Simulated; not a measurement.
# Zone-centre vibrations of LiF

Griceite (LiF), cubic, space group Fm3̄m (No. 225); a = 3.909 Å. The modes were computed with LDA by linear response (a plane-wave cutoff of 420 eV and 12 × 12 × 12 k-points), at the computed lattice constants. Each line is drawn with a width of 8 cm⁻¹, chosen for the plot; the lines are those of transverse modes, and the longitudinal ones of polar modes lie higher.

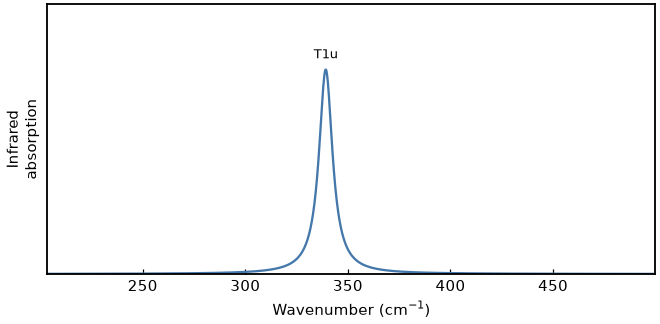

With two atoms in the primitive cell there are 3 optical modes. The two transverse ones lie at 339.2 cm⁻¹; the longitudinal one is lifted by its electric field. The vibrations raise the dielectric constant from 2.12 (electrons alone) to 8.22. By the Lyddane–Sachs–Teller relation the longitudinal partner of the single infrared mode then lies at 668 cm⁻¹.

Measured cost: 4.1 s on 4 threads of Arm Neoverse V1, shared host (DFPT phonons, LDA, LiF, 2 atoms, k-mesh 12×12×12, cutoff 420 eV).
